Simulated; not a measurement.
# Al3Ru2: properties at the relaxed cell, part 2 of 4

Aim: for Al3Ru2, fit an equation of state.

DFT PBE, scalar-relativistic, plane waves, PAW.

### 5 The cell scaled to 1.06 of its volume

Input file input.yaml:

```yaml
crystal:
  lattice:
    - [-1.5796742165, 1.5796742165, 7.3347218293]
    - [1.5796742165, -1.5796742165, 7.3347218293]
    - [1.5796742165, 1.5796742165, -7.3347218293]
  atoms:
    - { symbol: Al, position: [0.0, 0.0, 0.0] }
    - { symbol: Al, position: [0.8067841734, 0.8067841734, 0.0] }
    - { symbol: Al, position: [0.1932158266, 0.1932158266, 0.0] }
    - { symbol: Ru, position: [0.6060178345, 0.6060178345, 0.0] }
    - { symbol: Ru, position: [0.3939821655, 0.3939821655, 0.0] }
basis:
  ecutwfc: 420
kpoints:
  mp_grid: { grid: [16, 16, 16] }
hamiltonian:
  xc: pbe
scf:
  occupations: { method: gaussian, width: 0.1 }
output:
  forces: true
  stress: true
  eigenvalues: true
relax:
  adjacent_minimum: "off"
  f_tol: 0.01
  max_steps: 30
  cell: { stress_tol: 0.1, fix: [volume] }
```

The run is started by

```console
dft run input.yaml --threads 1 --pin off --max-ram 2560MiB --backend cpu --events-out ev --progress --plain --runs-dir out
```

The log of the run, shortened:

```text
[...]
relax step   4: F+E_penalty+E_count = -13373.16319724 eV  Δ(F+E_penalty+E_count) = -5.609e-6 eV  max|allowed force component| = 9.259e-3 eV/Å  Δτ_max = 0.0000 Å  P = -9.015 GPa  Ω = 73.211 Å³  fix = [volume]  reactions: volume -9.015 GPa  stress off target by 3.32e-2 GPa on what of the [...]
SCF converged after 8 iterations
Free energy (F): -13373.163197 eV
[...]
E sigma→0 (E₀):  -13373.160029 eV
[...]
  atoms:
    - { symbol: Al, position: [-2.1433575624149013e-20, -2.143357562414901e-20, -1.8097416741623465e-36] }
    - { symbol: Al, position: [0.8076501420419376, 0.8076501420419376, 5.8955125073828884e-36] }
    - { symbol: Al, position: [0.19234985795806228, 0.19234985795806228, -1.1540011476618141e-36] }
    - { symbol: Ru, position: [0.6059372137398773, 0.6059372137398773, 8.495222062215768e-36] }
    - { symbol: Ru, position: [0.39406278626012264, 0.39406278626012264, 5.294997668317039e-36] }
```

It took 2 min on 1 thread of an Arm CPU, shared host; peak memory 0.73 GiB.

### 6 Volume × 0.91

Input file input.yaml:

```yaml
crystal:
  lattice:
    - [-1.5049422816, 1.5049422816, 6.9376845067]
    - [1.5049422816, -1.5049422816, 6.9376845067]
    - [1.5049422816, 1.5049422816, -6.9376845067]
  atoms:
    - { symbol: Al, position: [0.0, 0.0, 0.0] }
    - { symbol: Al, position: [0.8048463688, 0.8048463688, 0.0] }
    - { symbol: Al, position: [0.1951536312, 0.1951536312, 0.0] }
    - { symbol: Ru, position: [0.6059157351, 0.6059157351, 0.0] }
    - { symbol: Ru, position: [0.3940842649, 0.3940842649, 0.0] }
basis:
  ecutwfc: 420
kpoints:
  mp_grid: { grid: [16, 16, 16] }
hamiltonian:
  xc: pbe
scf:
  occupations: { method: gaussian, width: 0.1 }
output:
  forces: true
  stress: true
  eigenvalues: true
  write_density: true
  write_potential: true
  elf: true
  volumetric_format: npy
relax:
  adjacent_minimum: "off"
  f_tol: 0.01
  max_steps: 30
  cell: { stress_tol: 0.1, fix: [volume] }
```

The run is started by

```console
dft run input.yaml --threads 1 --pin off --max-ram 2560MiB --backend cpu --events-out ev --progress --plain --runs-dir out
```

The log of the run, shortened:

```text
[...]
relax step   4: F+E_penalty+E_count = -13372.91812015 eV  Δ(F+E_penalty+E_count) = +5.435e-7 eV  max|allowed force component| = 5.166e-3 eV/Å  Δτ_max = 0.0000 Å  P = +20.673 GPa  Ω = 62.851 Å³  fix = [volume]  reactions: volume +20.673 GPa  stress off target by 5.19e-2 GPa on what of the [...]
SCF converged after 7 iterations
Free energy (F): -13372.918120 eV
[...]
E sigma→0 (E₀):  -13372.915164 eV
[...]
  atoms:
    - { symbol: Al, position: [4.141346805712893e-20, 4.141346805712854e-20, -3.80971631707969e-34] }
    - { symbol: Al, position: [0.8043082452590421, 0.8043082452590421, 2.986943428332363e-34] }
    - { symbol: Al, position: [0.19569175474095798, 0.19569175474095798, 3.0756939120414313e-34] }
    - { symbol: Ru, position: [0.6058596622238615, 0.6058596622238615, -1.0641460091107037e-34] }
    - { symbol: Ru, position: [0.39414033777613844, 0.39414033777613844, -1.1190204361380565e-34] }
```

Wall time 2.1 min (1 thread of an Arm CPU, shared host); peak memory 0.69 GiB.

The maps below are laid out on this run's own conventional cell (a, b, c = 3.011, 3.011, 13.864 Å).

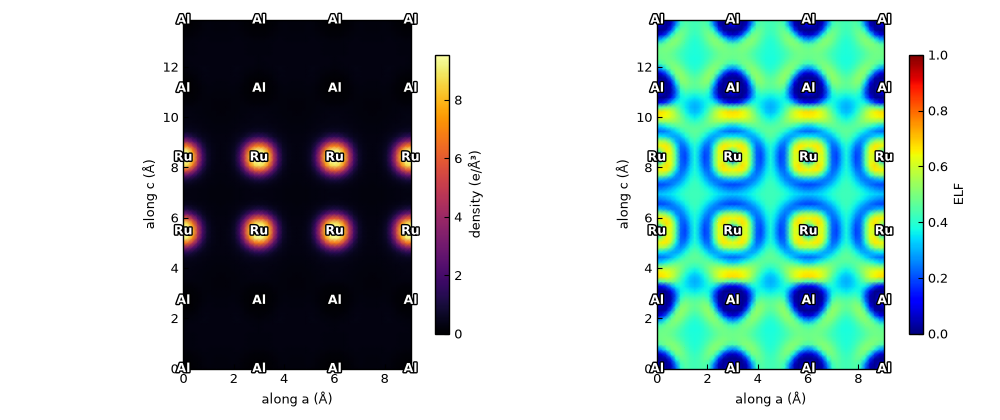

Density (left) and ELF (right) in a lattice plane of the grid's cell (edges 3.01 and 13.86 Å, at 0.000 of the third edge), which holds Al and Ru. Only atoms in the plane are labelled. Both are smooth fields of the valence electrons: close to the nuclei they are not physical.

The highest ELF values outside the cores: 0.67 on the Al–Ru line, 0.9 Å from Al; 0.59 beside Al, off the lines to its neighbours, 1.1 Å from Al; 0.49 in the shell around Al, 1.1 Å from Al.

[end of part 2 of 4]
